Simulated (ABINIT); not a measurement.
# Berry calculation of SnO

The run: berry calculation of SnO (4 atoms in the cell). Method and program: Kohn-Sham DFT of a periodic cell, LDA, JTH PAW LDA v2.0, no spin polarisation (ABINIT 10.8.3).

The structure derives from a Materials Project entry.

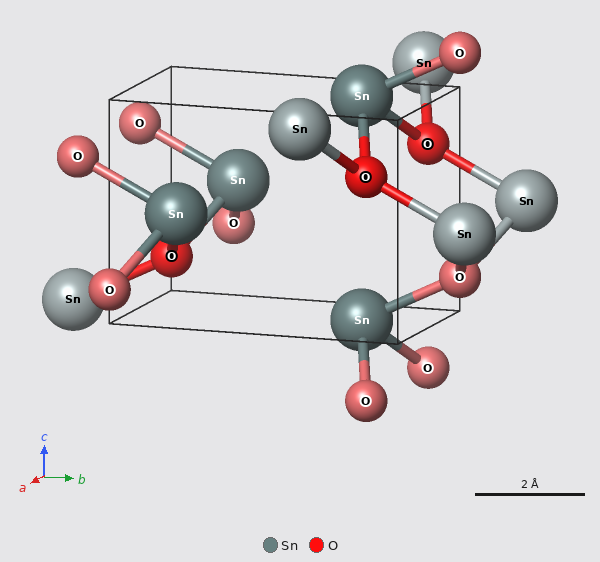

The structure (ball-and-stick view of the cell of the calculation, seen slightly off an axis; neighbours outside the cell are drawn fainter). An atom can appear more than once, as a periodic image. Near neighbours in the periodic cell (some may lie outside the picture): Sn has 3 O at 2.15 to 2.16 Å; O has 3 Sn at 2.15 to 2.16 Å.

The input:
```
# Pseudopotentials
pp_dirpath "./"
pseudos "Sn.LDA_PW-JTH.xml, O.LDA_PW-JTH.xml"

# Structure
acell 3*1.0 Angstrom
rprim
     3.3550050000     0.0000000000     0.0000000000
     0.0000000000     5.6741040000     0.0000000000
     0.0000000000     0.0000000000     4.2219700000
ntypat 2
znucl 50 8
natom 4
typat 1 1 2 2
chkprim 0
chksymtnons 0
tolsym 1.0e-6
xred
            1/2   0.7680910000   0.0131440000
            0.0   0.2319090000   0.5131440000
            1/2   0.1087500000   0.2368570000
            0.0   0.8912500000   0.7368570000

# Plane-wave basis
ecut 517.016339 eV
pawecutdg 38.0

# k points
kptopt 3
ngkpt 6 4 4
nshiftk 1
shiftk 0.0 0.0 0.0
istwfk *1

# Exchange and correlation
ixc 7

# Bands and occupations
nband 20
occopt 1

# SCF cycle
nstep 80
diemac 6.0
tolvrs 1.0e-11

# Output
iomode 3
prteig 0
prtebands 0
prtwf 0
prtden 0

# Berry phase
berryopt -1
rfdir 1 1 1
```

Hardware: 1 thread of Arm Neoverse V1, 112 GiB of memory available, shared host.

Launch command:
```bash
abinit run.abi > log 2>&1
```

Output:
```
.Version 10.8.3 of ABINIT
 Symmetries : space group Pm n 2_1 (# 31); Bravais oP (primitive ortho.)
================================================================================
 Values of the parameters that define the memory need of the present run
     intxc =       0    ionmov =       0      iscf =      17    lmnmax =      18
     lnmax =       6     mgfft =      45  mpssoang =       3    mqgrid =    3001
     natom =       4  nloc_mem =       2    nspden =       1   nspinor =       1
    nsppol =       1      nsym =       4    n1xccc =       1    ntypat =       2
    occopt =       1   xclevel =       1
       mpw =        2172          nfft =       38880          nkpt =          96
 PAW method is used; the additional fine FFT grid is defined by:
   mgfftf=        60    nfftf =    103680
================================================================================
================================================================================

--------------------------------------------------------------------------------
------------- Echo of variables that govern the present computation ------------
--------------------------------------------------------------------------------
 -outvars: echo values of preprocessed input variables --------
            acell      1.8897261259E+00  1.8897261259E+00  1.8897261259E+00 Bohr
              amu      1.18710000E+02  1.59994000E+01
         berryopt          -1
          chkprim           0
      chksymtnons           0
           diemac      6.00000000E+00
             ecut      1.90000000E+01 Hartree
                       outvar_i_n : Printing only first  50 k-points.
              ixc           7
                       outvar_i_n : Printing only first  50 k-points.
           kptopt           3
         kptrlatt        6    0    0      0    4    0      0    0    4
          kptrlen      3.19134680E+01
            natom           4
            nband          20
            ngfft          27      45      32
          ngfftdg          36      60      48
             nkpt          96
            nstep          80
             nsym           4
           ntypat           2
        pawecutdg      3.80000000E+01 Hartree
           prtden           0
        prtebands           0
           prteig           0
            prtwf           0
            rprim      3.3550050000E+00  0.0000000000E+00  0.0000000000E+00
                       0.0000000000E+00  5.6741040000E+00  0.0000000000E+00
                       0.0000000000E+00  0.0000000000E+00  4.2219700000E+00
          spgroup          31
           tolsym      1.00000000E-06
           tolvrs      1.00000000E-11
            typat      1  1  2  2
           useylm           1
                       outvars : Printing only first  50 k-points.
           xangst      1.6775025000E+00  4.3582282155E+00  5.5493573680E-02
                       0.0000000000E+00  1.3158757845E+00  2.1664785737E+00
                       1.6775025000E+00  6.1705881000E-01  1.0000031483E+00
                       0.0000000000E+00  5.0570451900E+00  3.1109881483E+00
            xcart      3.1700203005E+00  8.2358577214E+00  1.0486765600E-01
                       0.0000000000E+00  2.4866448485E+00  4.0940511619E+00
                       3.1700203005E+00  1.1660721545E+00  1.8897320753E+00
                       0.0000000000E+00  9.5564304154E+00  5.8789155812E+00
             xred      5.0000000000E-01  7.6809100000E-01  1.3144000000E-02
                       0.0000000000E+00  2.3190900000E-01  5.1314400000E-01
                       5.0000000000E-01  1.0875000000E-01  2.3685700000E-01
                       0.0000000000E+00  8.9125000000E-01  7.3685700000E-01
            znucl       50.00000    8.00000

================================================================================

 chkinp: Checking input parameters for consistency.

================================================================================
== DATASET  1 ==================================================================

--- !DatasetInfo
iteration_state: {dtset: 1, }
dimensions: {natom: 4, nkpt: 96, mband: 20, nsppol: 1, nspinor: 1, nspden: 1, mpw: 2172, }
cutoff_energies: {ecut:  19.0, pawecutdg:  38.0, }
electrons: {nelect:   4.00000000E+01, charge:   0.00000000E+00, occopt:   1.00000000E+00, tsmear:   1.00000000E-02, }
meta: {optdriver: 0, ionmov: 0, optcell: 0, iscf: 17, paral_kgb: 0, }
...

 Exchange-correlation functional for the present dataset will be:
  LDA: Perdew-Wang 92 LSD fit to Ceperley-Alder data - ixc=7
  J.P.Perdew and Y.Wang, PRB 45, 13244 (1992)

 Real(R)+Recip(G) space primitive vectors, cartesian coordinates (Bohr,Bohr^-1):
 R(1)=  6.3400406  0.0000000  0.0000000  G(1)=  0.1577277  0.0000000  0.0000000
 R(2)=  0.0000000 10.7225026  0.0000000  G(2)=  0.0000000  0.0932618  0.0000000
 R(3)=  0.0000000  0.0000000  7.9783670  G(3)=  0.0000000  0.0000000  0.1253389
 Unit cell volume ucvol=  5.4237818E+02 bohr^3
 Angles (23,13,12)=  9.00000000E+01  9.00000000E+01  9.00000000E+01 degrees

 Coarse grid specifications (used for wave-functions):

 getcut: wavevector=  0.0000  0.0000  0.0000  ngfft=  27  45  32
         ecut(hartree)=     19.000   => boxcut(ratio)=   2.04406

 Fine grid specifications (used for densities):

 getcut: wavevector=  0.0000  0.0000  0.0000  ngfft=  36  60  48
         ecut(hartree)=     38.000   => boxcut(ratio)=   2.01650

--- Pseudopotential description ------------------------------------------------
- pspini: atom type   1  psp file is ./Sn.LDA_PW-JTH.xml
 Pseudopotential format is: paw10
 basis_size (lnmax)=  6 (lmn_size= 18), orbitals=   0   0   1   1   2   2
 Spheres core radius: rc_sph= 2.51086398
 Shapefunction is BESSEL type: shapef(r,l)=aa(1,l)*jl(q(1,l)*r)+aa(2,l)*jl(q(2,l)*r)
 Radius for shape functions =  1.40702157
 Compensation charge density is not taken into account in XC energy/potential

- pspini: atom type   2  psp file is ./O.LDA_PW-JTH.xml
 Pseudopotential format is: paw10
 basis_size (lnmax)=  4 (lmn_size=  8), orbitals=   0   0   1   1
 Spheres core radius: rc_sph= 1.41465230
 Shapefunction is SIN type: shapef(r)=[sin(pi*r/rshp)/(pi*r/rshp)]**2
 Radius for shape functions =  1.20231231
 Compensation charge density is not taken into account in XC energy/potential

   2.33716540E+03                                ecore*ucvol(ha*bohr**3)
--------------------------------------------------------------------------------

  initberry: for direction 1, nkstr =   6, nstr =     16
  initberry: for direction 2, nkstr =   4, nstr =     24
  initberry: for direction 3, nkstr =   4, nstr =     24

================================================================================

--- !BeginCycle
iteration_state: {dtset: 1, }
solver: {iscf: 17, nstep: 80, nline: 4, wfoptalg: 10, }
tolerances: {tolvrs: 1.00E-11, }
...

     iter   Etot(hartree)      deltaE(h)  residm     nres2
 ETOT  1  -171.79870126775    -1.718E+02 3.048E-01 1.455E+01
 ETOT  2  -172.05795327845    -2.593E-01 9.008E-02 7.110E+00
 ETOT  3  -172.05200231732     5.951E-03 4.581E-02 6.309E-01
 ETOT  4  -172.05270865914    -7.063E-04 6.125E-03 6.746E-01
 ETOT  5  -172.05056945901     2.139E-03 1.500E-03 2.187E-02
 ETOT  6  -172.05067029842    -1.008E-04 1.723E-04 1.120E-02
 ETOT  7  -172.05065450111     1.580E-05 4.013E-05 4.163E-03
 ETOT  8  -172.05064513318     9.368E-06 4.626E-06 1.377E-05
 ETOT  9  -172.05064573879    -6.056E-07 1.130E-06 8.967E-05
 ETOT 10  -172.05064555582     1.830E-07 1.557E-07 1.034E-05
 ETOT 11  -172.05064556152    -5.699E-09 4.598E-08 6.530E-06
 ETOT 12  -172.05064554488     1.663E-08 5.712E-09 6.074E-08
 ETOT 13  -172.05064554589    -1.004E-09 1.183E-09 1.236E-07
 ETOT 14  -172.05064554559     2.969E-10 2.139E-10 4.226E-09
 ETOT 15  -172.05064554560    -8.725E-12 4.574E-11 3.328E-11
 ETOT 16  -172.05064554560    -2.188E-12 7.853E-12 1.554E-10
 ETOT 17  -172.05064554560    -2.842E-14 1.719E-12 9.207E-11
 ETOT 18  -172.05064554560     2.558E-12 2.716E-13 4.011E-14

 At SCF step   18       nres2   =  4.01E-14 < tolvrs=  1.00E-11 =>converged.

 Computing the polarization (Berry phase) for reciprocal vector:
  0.16667  0.00000  0.00000 (in reduced coordinates)
  0.02629  0.00000  0.00000 (in cartesian coordinates - atomic units)
 Number of strings:    16
 Number of k points in string:    6

 Summary of the results
 Electronic Berry phase    -5.407166654E-08
            Ionic phase     0.000000000E+00
            Total phase    -5.407166654E-08
    Remapping in [-1,1]    -5.407166654E-08

           Polarization    -6.320618613E-10 (a.u. of charge)/bohr^2
           Polarization    -3.616327169E-08 C/m^2

 Computing the polarization (Berry phase) for reciprocal vector:
  0.00000  0.25000  0.00000 (in reduced coordinates)
  0.00000  0.02332  0.00000 (in cartesian coordinates - atomic units)
 Number of strings:    24
 Number of k points in string:    4

 Summary of the results
 Electronic Berry phase    -4.266777680E-09
            Ionic phase     1.110223025E-16
            Total phase    -4.266777569E-09
    Remapping in [-1,1]    -4.266777569E-09

           Polarization    -8.435172217E-11 (a.u. of charge)/bohr^2
           Polarization    -4.826164072E-09 C/m^2

 Computing the polarization (Berry phase) for reciprocal vector:
  0.00000  0.00000  0.25000 (in reduced coordinates)
  0.00000  0.00000  0.03133 (in cartesian coordinates - atomic units)
 Number of strings:    24
 Number of k points in string:    4

 Summary of the results
 Electronic Berry phase    -4.645629204E-01
            Ionic phase    -7.896840000E-01
            Total phase    -1.254246920E+00
    Remapping in [-1,1]     7.457530796E-01

           Polarization     1.097000580E-02 (a.u. of charge)/bohr^2
           Polarization     6.276463185E-01 C/m^2

 Polarization in cartesian coordinates (a.u.):
 (the sum of the electronic and ionic Berry phase has been folded into [-1, 1])
     Electronic berry phase:       -0.632061861E-09  -0.843517244E-10  -0.683370686E-02
     ...includes PAW on-site term:  0.000000000E+00  -0.222370913E-20  -0.488034855E-04
     Ionic:                         0.000000000E+00   0.219484664E-17  -0.116162283E-01
     Total:                        -0.632061861E-09  -0.843517222E-10   0.109700058E-01

 Polarization in cartesian coordinates (C/m^2):
 (the sum of the electronic and ionic Berry phase has been folded into [-1, 1])
     Electronic berry phase:       -0.361632717E-07  -0.482616420E-08  -0.390988941E+00
     ...includes PAW on-site term:  0.000000000E+00  -0.127228998E-18  -0.279228002E-02
     Ionic:                         0.000000000E+00   0.125577638E-15  -0.664619790E+00
     Total:                        -0.361632717E-07  -0.482616407E-08   0.627646318E+00

 Cartesian components of stress tensor (hartree/bohr^3)
  sigma(1 1)=  2.52174506E-04  sigma(3 2)=  0.00000000E+00
  sigma(2 2)=  2.04990345E-04  sigma(3 1)=  0.00000000E+00
  sigma(3 3)=  1.92707905E-04  sigma(2 1)=  0.00000000E+00

--- !ResultsGS
iteration_state: {dtset: 1, }
comment   : Summary of ground state results
lattice_vectors:
- [  6.3400406,   0.0000000,   0.0000000, ]
- [  0.0000000,  10.7225026,   0.0000000, ]
- [  0.0000000,   0.0000000,   7.9783670, ]
lattice_lengths: [   6.34004,   10.72250,    7.97837, ]
lattice_angles: [ 90.000,  90.000,  90.000, ] # degrees, (23, 13, 12)
lattice_volume:   5.4237818E+02
convergence: {deltae:  2.558E-12, res2:  4.011E-14, residm:  2.716E-13, diffor: null, }
etotal    :  -1.72050646E+02
entropy   :   0.00000000E+00
fermie    :   1.33603588E-01
cartesian_stress_tensor: # hartree/bohr^3
- [  2.52174506E-04,   0.00000000E+00,   0.00000000E+00, ]
- [  0.00000000E+00,   2.04990345E-04,   0.00000000E+00, ]
- [  0.00000000E+00,   0.00000000E+00,   1.92707905E-04, ]
pressure_GPa:  -6.3733E+00
xred      :
- [  5.0000E-01,   7.6809E-01,   1.3144E-02, Sn]
- [  0.0000E+00,   2.3191E-01,   5.1314E-01, Sn]
- [  5.0000E-01,   1.0875E-01,   2.3686E-01,  O]
- [  0.0000E+00,   8.9125E-01,   7.3686E-01,  O]
cartesian_forces: # hartree/bohr
- [ -6.22126067E-32,   1.44746674E-02,  -4.44650173E-03, ]
- [  1.86637820E-31,  -1.44746674E-02,  -4.44650173E-03, ]
- [ -6.22126067E-32,  -3.71439928E-03,   4.44650173E-03, ]
- [ -6.22126067E-32,   3.71439928E-03,   4.44650173E-03, ]
force_length_stats: {min:   5.79380183E-03, max:   1.51422380E-02, mean:   1.04680199E-02, }
...

 Integrated electronic density in atomic spheres:
 ------------------------------------------------
 Atom  Sphere_radius  Integrated_density
    1        2.51086         11.91772869
    2        2.51086         11.91772869
    3        1.41465          4.49444005
    4        1.41465          4.49444005

================================================================================

 ----iterations are completed or convergence reached----

 Mean square residual over all n,k,spin=   30.193E-16; max=  27.158E-14
 reduced coordinates (array xred) for    4 atoms
       0.500000000000      0.768091000000      0.013144000000
       0.000000000000      0.231909000000      0.513144000000
       0.500000000000      0.108750000000      0.236857000000
       0.000000000000      0.891250000000      0.736857000000
 rms dE/dt=  6.8547E-02; max dE/dt=  1.5520E-01; dE/dt below (all hartree)
    1       0.000000000000     -0.155204658054      0.035787490031
    2      -0.000000000000      0.155204658054      0.035787490031
    3       0.000000000000      0.039827655838     -0.035164155421
    4       0.000000000000     -0.039827655838     -0.035164155421

 cartesian coordinates (angstrom) at end:
    1      1.67750250000000     4.35822821546400     0.05549357368000
    2      0.00000000000000     1.31587578453600     2.16647857368000
    3      1.67750250000000     0.61705881000000     1.00000314829000
    4      0.00000000000000     5.05704519000000     3.11098814829000

 cartesian forces (hartree/bohr) at end:
    1     -0.00000000000000     0.01447466736816    -0.00444650173071
    2      0.00000000000000    -0.01447466736816    -0.00444650173071
    3     -0.00000000000000    -0.00371439928118     0.00444650173071
    4     -0.00000000000000     0.00371439928118     0.00444650173071
 frms,max,avg= 6.6188558E-03 1.4474667E-02   0.000E+00  0.000E+00 -3.906E-05 h/b

 cartesian forces (eV/Angstrom) at end:
    1     -0.00000000000000     0.74431732260761    -0.22864831218505
    2      0.00000000000000    -0.74431732260761    -0.22864831218505
    3     -0.00000000000000    -0.19100209060025     0.22864831218505
    4     -0.00000000000000     0.19100209060025     0.22864831218505
 frms,max,avg= 3.4035525E-01 7.4431732E-01   0.000E+00  0.000E+00 -2.009E-03 e/A
 length scales=  1.889726125908  1.889726125908  1.889726125908 bohr
              =  1.000000000000  1.000000000000  1.000000000000 angstroms
 Fermi (or HOMO) energy (hartree) =   0.13360   Average Vxc (hartree)=  -0.36254
 Eigenvalues (hartree) for nkpt=  96  k points:
 kpt#   1, nband= 20, wtk=  0.01042, kpt=  0.0000  0.0000  0.0000 (reduced coord)
  -0.63919   -0.62783   -0.62468   -0.62368   -0.62268   -0.62153   -0.62106   -0.62052
  -0.61921   -0.61880   -0.54505   -0.47995   -0.14367   -0.07853   -0.02085   -0.00559
   0.00644    0.03824    0.06004    0.13360
 prteigrs : prtvol=0 or 1, do not print more k-points.

--- !EnergyTerms
iteration_state     : {dtset: 1, }
comment             : Components of total free energy in Hartree
kinetic             :  3.85595400478769E+01
hartree             :  6.75898132206244E+01
xc                  : -1.93855547662627E+01
Ewald energy        : -1.10307947740807E+02
psp_core            :  4.30910661533222E+00
local_psp           : -1.86876499080810E+02
PAW spherical_terms :  3.40608960769501E+01
total_energy        : -1.72050645627096E+02
total_energy_eV     : -4.68173657202931E+03
...

--- !EnergyTermsDC
iteration_state     : {dtset: 1, }
comment             : '"Double-counting" decomposition of free energy'
band_energy         : -1.45788735640356E+01
Ewald energy        : -1.10307947740807E+02
psp_core            :  4.30910661533222E+00
xc_dc               : -7.02455000549018E+01
PAW spherical_terms :  1.87725691988138E+01
total_energy_dc     : -1.72050645545598E+02
total_energy_dc_eV  : -4.68173656981165E+03
...

--- !EnergyTermsWithPAWCore
iteration_state     : {dtset: 1, }
comment             : 'Components of total free energy, including PAW core contributions'
Total energy        : -1.24937031203872E+04
Total energy DC     : -1.24937031203057E+04
Total energy (eV)   : -3.39970981251475E+05
Total energy DC (eV): -3.39970981249257E+05
...

 Cartesian components of stress tensor (hartree/bohr^3)
  sigma(1 1)=  2.52174506E-04  sigma(3 2)=  0.00000000E+00
  sigma(2 2)=  2.04990345E-04  sigma(3 1)=  0.00000000E+00
  sigma(3 3)=  1.92707905E-04  sigma(2 1)=  0.00000000E+00

-Cartesian components of stress tensor (GPa)         [Pressure= -6.3733E+00 GPa]
- sigma(1 1)=  7.41923012E+00  sigma(3 2)=  0.00000000E+00
- sigma(2 2)=  6.03102418E+00  sigma(3 1)=  0.00000000E+00
- sigma(3 3)=  5.66966230E+00  sigma(2 1)=  0.00000000E+00

== END DATASET(S) ==============================================================
================================================================================

 -outvars: echo values of variables after computation  --------
            acell      1.8897261259E+00  1.8897261259E+00  1.8897261259E+00 Bohr
           etotal     -1.7205064555E+02
            fcart     -6.2212606737E-32  1.4474667368E-02 -4.4465017307E-03
                       1.8663782021E-31 -1.4474667368E-02 -4.4465017307E-03
                      -6.2212606737E-32 -3.7143992812E-03  4.4465017307E-03
                      -6.2212606737E-32  3.7143992812E-03  4.4465017307E-03
            rprim      3.3550050000E+00  0.0000000000E+00  0.0000000000E+00
                       0.0000000000E+00  5.6741040000E+00  0.0000000000E+00
                       0.0000000000E+00  0.0000000000E+00  4.2219700000E+00
           strten      2.5217450605E-04  2.0499034544E-04  1.9270790454E-04
                       0.0000000000E+00  0.0000000000E+00  0.0000000000E+00
           xangst      1.6775025000E+00  4.3582282155E+00  5.5493573680E-02
                       0.0000000000E+00  1.3158757845E+00  2.1664785737E+00
                       1.6775025000E+00  6.1705881000E-01  1.0000031483E+00
                       0.0000000000E+00  5.0570451900E+00  3.1109881483E+00
             xred      5.0000000000E-01  7.6809100000E-01  1.3144000000E-02
                       0.0000000000E+00  2.3190900000E-01  5.1314400000E-01
                       5.0000000000E-01  1.0875000000E-01  2.3685700000E-01
                       0.0000000000E+00  8.9125000000E-01  7.3685700000E-01
 Calculation completed.
```

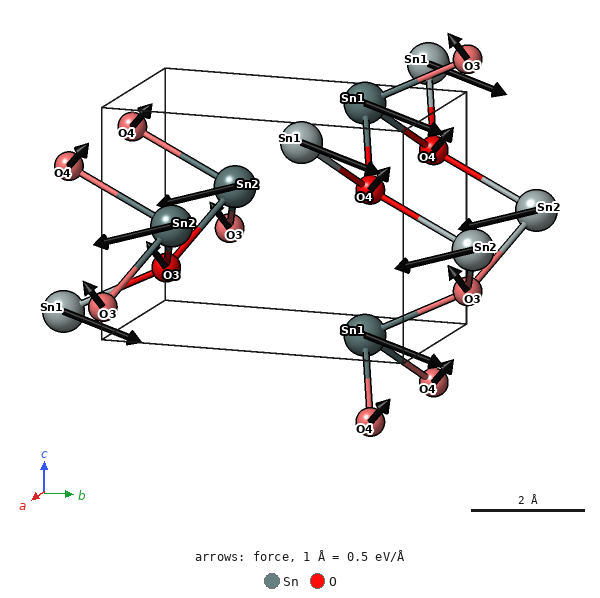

Forces on the atoms as black arrows (ball-and-stick view of the cell of the calculation, seen slightly off an axis; neighbours outside the cell are drawn fainter; atoms are numbered from 1 in the order of the input). The largest act on Sn1, Sn2 (0.78 eV/Å); O3, O4 (0.30 eV/Å). The geometry is not a stationary point of this energy.

Results in brief:

- outcome: converged
- space group (tolerance 0.01 Å): Pmn2₁ (31)
- electrons treated: 40
- free energy: −4681.7366 eV
- Fermi energy: 3.636 eV
- pressure: −6.37 GPa
- largest force (length of the vector): 0.779 eV/Å
- wall time: 3.8 min
- peak memory: 0.21 GiB

Notes:

Points of doubt noted for this run: cutoff too low for stress. The cell is under a tension of 6.4 GPa at this level, so it is not at its equilibrium volume.
